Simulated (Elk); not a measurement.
# How RbCl absorbs and reflects light

Wanted: where RbCl starts to absorb, how strongly, and its refractive index. The cell comes from an older database entry, whose edges can differ from later determinations, mostly by under a per cent.

Program: Elk 11.2.3 (patched build). Level of theory: DFT, LDA, all-electron APW+lo, Dirac cores, scalar-relativistic bands, independent-particle optical response without local fields. Results are calculated unless marked as measured.

The database entry behind the starting cell differs from later determinations by our own check (about 0.5 % short), so it need not match the best structure at ambient conditions.

## 1. The structure

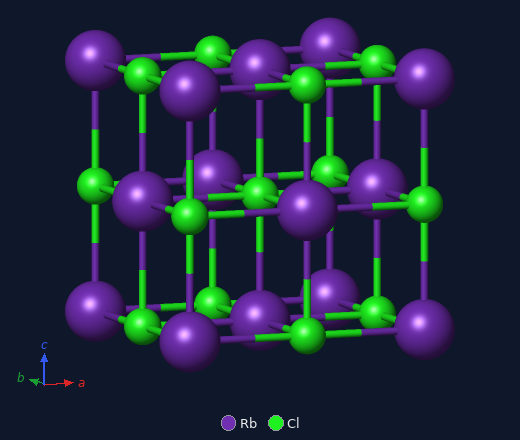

Start, viewed slightly off an axis; rubidium purple, chlorine green. This picture shows the conventional cell, with its axes. Some periodic images of atoms are drawn too.

Coordinates:

```cif
data_structure
_symmetry_space_group_name_H-M 'P 1'
_symmetry_Int_Tables_number 1
_cell_length_a 4.6301
_cell_length_b 4.6301
_cell_length_c 4.6301
_cell_angle_alpha 60.000
_cell_angle_beta 60.000
_cell_angle_gamma 60.000
_cell_volume 70.19
loop_
_atom_site_label
_atom_site_type_symbol
_atom_site_fract_x
_atom_site_fract_y
_atom_site_fract_z
_atom_site_occupancy
Rb1 Rb 0.00000 0.00000 0.00000 1
Cl2 Cl 0.50000 0.50000 0.50000 1
```

## 2. Ground state

The self-consistent density comes first; it also tells whether there is a gap, which decides the occupations and the need for a Drude term.

This step: DFT, LDA, all-electron APW+lo, Dirac cores, scalar-relativistic bands, ground state (Elk 11.2.3 (patched build)).

File elk.in:

```
tasks
  0
  120

xctype
  3

nempty
  12

lorbcnd
  .true.

rgkmax
  7.0

swidth
  0.0018375

maxscl
  100

epsengy
  1e-05

sppath
  './'

avec
  0.000000000000 6.186963332025 6.186963332025
  6.186963332025 0.000000000000 6.186963332025
  6.186963332025 6.186963332025 0.000000000000

atoms
  2
  'Rb.in'
  1
  0.000000000000 0.000000000000 0.000000000000   0.000 0.000 0.000
  'Cl.in'
  1
  0.500000000000 0.500000000000 0.500000000000   0.000 0.000 0.000

ngridk
  8 8 8
```

On the command line:

```bash
$ OMP_NUM_THREADS=4 elk
```

Numbers of over 12 decimals in the logs are rounded to 6 here.

The program printed:

```text
┌─────────────────────────┐
│ Elk code version 11.2.3 │
└─────────────────────────┘

All units are atomic (Hartree, Bohr, etc.)

┌─────────────────────────────────────────────────┐
│ Ground-state run starting from atomic densities │
└─────────────────────────────────────────────────┘

Lattice vectors :
   0.000000000       6.186963332       6.186963332
   6.186963332       0.000000000       6.186963332
   6.186963332       6.186963332       0.000000000

Reciprocal lattice vectors :
 -0.5077761876      0.5077761876      0.5077761876
  0.5077761876     -0.5077761876      0.5077761876
  0.5077761876      0.5077761876     -0.5077761876

Unit cell volume      :    473.6555408
Brillouin zone volume :   0.5236932583

Muffin-tin inner radius fraction :   0.1000000000E-01

Nuclei treated as point charges

Species : 1 (Rb)
 parameters loaded from : Rb.in
 name : rubidium
 nuclear charge    :   -37.00000000
 electronic charge :    37.00000000
 atomic mass :    155798.2686
 muffin-tin radius :    2.600000000
 number of radial points in muffin-tin :    597
 inner part over the whole radius :   0.9947532429E-02
 number on inner part of muffin-tin    :    424
 approximate nuclear radius :   0.7999050501E-04
 number of mesh points to nuclear radius :    207
 atomic positions (lattice), magnetic fields (Cartesian) :
  1 :   0.00000000  0.00000000  0.00000000    0.00000000  0.00000000  0.00000000

Species : 2 (Cl)
 parameters loaded from : Cl.in
 name : chlorine
 nuclear charge    :   -17.00000000
 electronic charge :    17.00000000
 atomic mass :    64626.86550
 muffin-tin radius :    2.200000000
 number of radial points in muffin-tin :    397
 inner part over the whole radius :   0.9992010025E-02
 number on inner part of muffin-tin    :    278
 approximate nuclear radius :   0.6305718926E-04
 number of mesh points to nuclear radius :    127
 atomic positions (lattice), magnetic fields (Cartesian) :
  1 :   0.50000000  0.50000000  0.50000000    0.00000000  0.00000000  0.00000000

Total number of atoms per unit cell :    2
Total muffin-tin volume :    118.2244147
 ratio of muffin-tin to unit cell volume :   0.2495999826

Spin treatment :
 spin-unpolarised

Number of Bravais lattice symmetries :   48
Number of crystal symmetries         :   48
Crystal has inversion symmetry
Real symmetric eigensolver will be used

k-point grid :      8     8     8
k-point offset :    0.000000000       0.000000000       0.000000000
k-point set is reduced with full crystal symmetry group
Total number of k-points :       29

Muffin-tin radius times maximum |G+k| :    7.000000000
 using average radius
Maximum |G+k| for APW functions       :    2.916666667
Maximum (1/2)|G+k|²                   :    4.253472222
Maximum |G| for potential and density :    12.00000000
Constant for pseudocharge density :    8
 order of it for each species :   15  15
 order of it for pair densities of each species (exact exchange by exxq0 0: 15) :   11   7
Radial integration step length :    1

G-vector grid sizes :     35    35    35
Number of G-vectors :    13803

Maximum angular momentum used for
 APW functions            :    8
 outer part of muffin-tin :    6
 inner part of muffin-tin :    2

Total nuclear charge    :   -54.00000000
Total core charge       :    38.00000000
Total valence charge    :    16.00000000
Total excess charge     :    0.000000000
Total electronic charge :    54.00000000

Effective Wigner radius, rₛ :    1.279361913

Number of empty states         :     24
Total number of valence states :     33
Total number of core states    :     38

Conduction state local-orbitals added automatically
Third-order local-orbitals added for an l without core states : F
Total number of local-orbitals :    111

Exchange-correlation functional :      3     0     0
 Perdew-Wang/Ceperley-Alder, Phys. Rev. B 45, 13244 (1992)
 gradient requirement :    0
 local density approximation (LDA)

Smearing type :    3
 Fermi-Dirac
Smearing width :   0.1837500000E-02
Effective electronic temperature (K) :    580.2366081

Mixing type :    3
 Broyden mixing, J. Phys. A: Math. Gen. 17, L317 (1984)

Kohn-Sham potential initialised from atomic data

┌──────────────────────────────┐
│ Self-consistent loop started │
└──────────────────────────────┘

┌─────────────────┐
│ Loop number : 1 │
└─────────────────┘

Energies :
 Fermi                       :    -0.116066
 sum of occupied eigenvalues :     -2013.0324838109
 electron kinetic            :      3524.1284335670
 core electron kinetic       :      3465.7970034611
 Coulomb                     :     -6838.4112715015
 Coulomb potential           :     -5367.8114011439
 nuclear-nuclear             :     -362.56014519732
 electron-nuclear            :     -7589.2170355136
 Hartree                     :      1113.3659092094
 Madelung                    :     -4154.5055709295
 xc potential                :     -169.34951623404
 exchange                    :     -119.54744501890
 correlation                 :     -4.717880
 electron entropic           :    -0.45257734736247E-11
 total energy                :     -3438.5481632997

Density of states at Fermi energy :   0.5442055539E-07
 (states/Hartree/unit cell)

Estimated indirect band gap :   0.2034254140
 from k-point 1 to k-point 1
Estimated direct band gap   :   0.2034254140
 at k-point 1

Charges :
 core                        :    38.00000000
 valence                     :    16.00000000
 interstitial                :    2.796307844
 muffin-tins (core leakage)
  species : 1 (Rb)
   atom 1                    :    35.34488698     (  0.8973000331E-04)
  species : 2 (Cl)
   atom 1                    :    15.85880517     (  0.7575158222E-05)
 total in muffin-tins        :    51.20369216
 total calculated charge     :    53.99991901
 total charge                :    54.00000000
 error                       :   0.8099174688E-04

┌─────────────────┐
│ Loop number : 2 │
└─────────────────┘

Energies :
 Fermi                       :    -0.114547
 sum of occupied eigenvalues :     -2012.9880035192
 electron kinetic            :      3523.5777357290
 core electron kinetic       :      3465.4217259051
 Coulomb                     :     -6838.3992207508
 Coulomb potential           :     -5367.8099283808
 nuclear-nuclear             :     -362.56014519732
 electron-nuclear            :     -7589.1939470282
 Hartree                     :      1113.3548714747
 Madelung                    :     -4154.4942565604
 xc potential                :     -168.75581086742
 exchange                    :     -119.54557622267
 correlation                 :     -4.717787
 electron entropic           :    -0.45245394720931E-11
 total energy                :     -3439.0848482928

Density of states at Fermi energy :   0.5442399889E-07
 (states/Hartree/unit cell)

Estimated indirect band gap :   0.2027069056
 from k-point 1 to k-point 1
Estimated direct band gap   :   0.2027069056
 at k-point 1

Charges :
 core                        :    38.00000000
 valence                     :    16.00000000
 interstitial                :    2.799688603
 muffin-tins (core leakage)
  species : 1 (Rb)
   atom 1                    :    35.34583370     (  0.8968709067E-04)
  species : 2 (Cl)
   atom 1                    :    15.85447770     (  0.7586138235E-05)
 total in muffin-tins        :    51.20031140
 total calculated charge     :    53.99991906
 total charge                :    54.00000000
 error                       :   0.8093557161E-04

RMS change in Kohn-Sham potential (target) :   0.1257954931     (  0.1000000000E-05)
Absolute change in total energy (target)   :   0.5366849931     (  0.1000000000E-04)

[... 12 loops left out ...]

┌──────────────────┐
│ Loop number : 15 │
└──────────────────┘

Energies :
 Fermi                       :     0.70819663102918E-02
 sum of occupied eigenvalues :     -2008.4925601019
 electron kinetic            :      3523.7746221873
 core electron kinetic       :      3465.9013538991
 Coulomb                     :     -6837.8816782267
 Coulomb potential           :     -5367.8103015680
 nuclear-nuclear             :     -362.56014519732
 electron-nuclear            :     -7588.1380093616
 Hartree                     :      1112.8164763322
 Madelung                    :     -4153.9765274427
 xc potential                :     -164.45688072119
 exchange                    :     -119.45811346812
 correlation                 :     -4.713231
 electron entropic           :    -0.44341731891148E-11
 total energy                :     -3438.2784003771

Density of states at Fermi energy :   0.5442301680E-07
 (states/Hartree/unit cell)

Estimated indirect band gap :   0.1689048192
 from k-point 1 to k-point 1
Estimated direct band gap   :   0.1689048192
 at k-point 1

Charges :
 core                        :    38.00000000
 valence                     :    16.00000000
 interstitial                :    2.971549139
 muffin-tins (core leakage)
  species : 1 (Rb)
   atom 1                    :    35.39450480     (  0.8764605056E-04)
  species : 2 (Cl)
   atom 1                    :    15.63394606     (  0.7641919870E-05)
 total in muffin-tins        :    51.02845086
 total calculated charge     :    53.99992172
 total charge                :    54.00000000
 error                       :   0.7827686608E-04

RMS change in Kohn-Sham potential (target) :   0.2415201490E-07 (  0.1000000000E-05)
Absolute change in total energy (target)   :   0.5524258086E-05 (  0.1000000000E-04)

Convergence targets achieved

┌──────────────────┐
│ Loop number : 16 │
└──────────────────┘

Energies :
 Fermi                       :     0.70819777768527E-02
 sum of occupied eigenvalues :     -2008.4925606738
 electron kinetic            :      3523.7746219203
 core electron kinetic       :      3465.9013541025
 Coulomb                     :     -6837.8816787130
 Coulomb potential           :     -5367.8103021563
 nuclear-nuclear             :     -362.56014519732
 electron-nuclear            :     -7588.1380097434
 Hartree                     :      1112.8164762277
 Madelung                    :     -4153.9765276348
 xc potential                :     -164.45688043783
 exchange                    :     -119.45811347085
 correlation                 :     -4.713231
 electron entropic           :    -0.44341723461168E-11
 total energy                :     -3438.2784011322

Density of states at Fermi energy :   0.5442302158E-07
 (states/Hartree/unit cell)

Estimated indirect band gap :   0.1689048122
 from k-point 1 to k-point 1
Estimated direct band gap   :   0.1689048122
 at k-point 1

Charges :
 core                        :    38.00000000
 valence                     :    16.00000000
 interstitial                :    2.971549170
 muffin-tins (core leakage)
  species : 1 (Rb)
   atom 1                    :    35.39450479     (  0.8764604846E-04)
  species : 2 (Cl)
   atom 1                    :    15.63394604     (  0.7641920105E-05)
 total in muffin-tins        :    51.02845083
 total calculated charge     :    53.99992172
 total charge                :    54.00000000
 error                       :   0.7827686416E-04

┌──────────────────────────────┐
│ Self-consistent loop stopped │
└──────────────────────────────┘

Wrote STATE.OUT
```

The job ended after 8.9 s (4 threads of Intel Xeon Platinum 8488C (Sapphire Rapids), shared host; peak memory 0.1 GiB; 22 s of CPU time).

This step gave:

- total energy: -3438 Ha
- Fermi energy: 0.1927 eV
- DOS at the Fermi level: 2.00e-9 states/eV/cell
- gap on the k-mesh: 4.596 eV
- direct gap on the mesh: 4.596 eV

There is a gap, 4.60 eV on this mesh (points off the mesh can give less), so no carriers' term is needed.

## 3. Independent particles

With the density converged, the vertical transitions are summed over the zone.

This step: DFT, LDA, all-electron APW+lo, Dirac cores, scalar-relativistic bands, independent-particle optical response without local fields (Elk 11.2.3 (patched build)).

Changes to elk.in since step 2:

```diff
@@ -1,4 +1,6 @@
 tasks
-  0
-  120
+  121
+
+optcomp
+  1 1
 
@@ -17,9 +19,7 @@
 swidth
-  0.0018375
+  0.0055124
 
-maxscl
-  100
-
-epsengy
-  1e-05
+wplot
+  400 100 0
+  0.0 0.58799
```

On the command line:

```bash
$ OMP_NUM_THREADS=4 elk
```

The program printed:

```text
┌─────────────────────────────────┐
│ Elk code version 11.2.3 started │
└─────────────────────────────────┘

┌────────────────────┐
│ Current task : 121 │
└────────────────────┘

Info(dielectric):
 dielectric tensor written to EPSILON_ij.OUT
 optical conductivity written to SIGMA_ij.OUT
 for components
  i = 1, j = 1

┌──────────────────┐
│ Elk code stopped │
└──────────────────┘
```

Run time: 0.74 s. Hardware: 4 threads; peak memory 0.04 GiB.

Read-outs, printed or worked out from the files:

```
electronic dielectric constant ε∞, mean over x, y and z (by symmetry where fewer were run) : 2.623
main peak of Im epsilon, first axis                                                        : 9.952 eV
```

The Im ε, E ∥ x has structure finer than the step of the table below, so its rows give means over 1 eV, whole bins alone (the curve runs from 0 to 16.0 eV). Peaks (eV: height): 7.6: 3.19, 10.0: 4.23, 15.5: 2.56.

Values under the direct gap are tails of Lorentzian lines. Im ε, E ∥ x against photon energy; means over each step:

```
photon energy (eV)  Im ε, E ∥ x
                 1      0.00626
                 2       0.0142
                 3       0.0275
                 4       0.0705
                 5        0.439
                 6         1.17
                 7         2.42
                 8         2.28
                 9         1.80
                10         3.20
                11         1.81
                12        0.875
                13        0.903
                14         1.07
                15         2.03
```

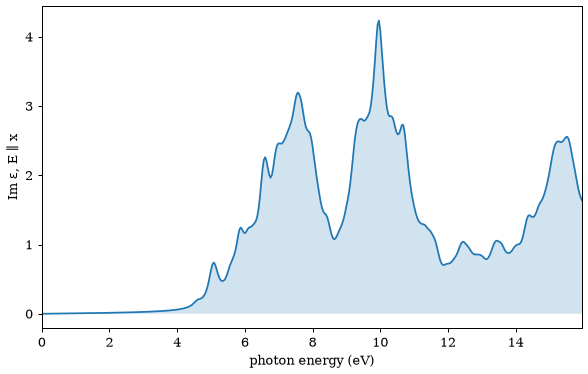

Im ε, E ∥ x against photon energy.

(Part 1 of 2 ends here.)

[Machine, clock and banner lines and Python warnings are left out of the logs.]

[Logs are printed without paths, hosts, clocks, repeated set-up lines and the standing remarks that a program may print on its own settings, such as how far it seeks lower states.]

[Hosts, paths, dates, database ids (printed as entryN), source tags and the programs' standing remarks are cut or masked in the printed files.]
